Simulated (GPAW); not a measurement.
# Local fields in the response of NaCl

NaCl in the cubic space group Fm3̄m, a = 5.620 Å. The response was computed with PBE in GPAW, with local fields in the random-phase approximation (RPA), on a mesh of 10 × 10 × 10 k-points, with Lorentzian lines of 0.40 eV full width, widened afterwards by a Gaussian of 0.46 eV to dampen the ripples of the k-mesh.

An outer field makes the electrons answer unevenly within the cell, and that unevenness acts back on them. Leaving it out gives the dashed curve.

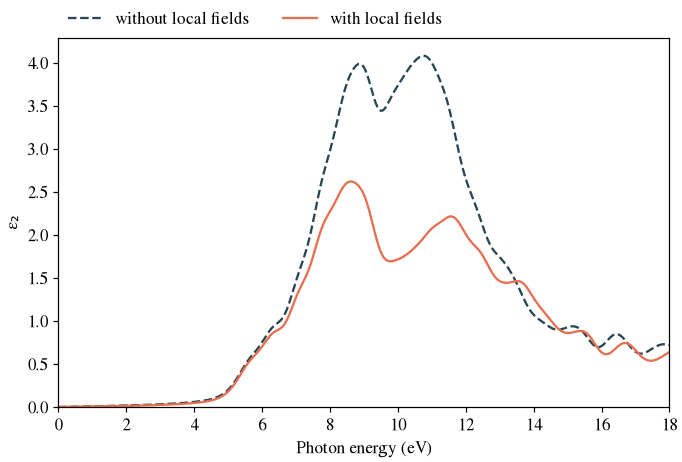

Local fields take the electrons' dielectric constant ε∞ from 2.74 to 2.33, a change of −14.8 %. Over the range shown they shrink the area under ε₂ by 29 %.

Small bumps, above all near the onset, can be left over from the k-mesh. Excitons are missing, so measured absorption is stronger near its onset. PBE as a rule gives too small a gap, so direct absorption probably starts at a higher energy in the real crystal.

Run time: 13 s on 4 MPI ranks of Intel Xeon Platinum 8559C (Emerald Rapids), shared host (GPAW, whole script, PBE, NaCl, 2 atoms, k-mesh 10×10×10, cutoff 450 eV, screening cutoff 50 eV).
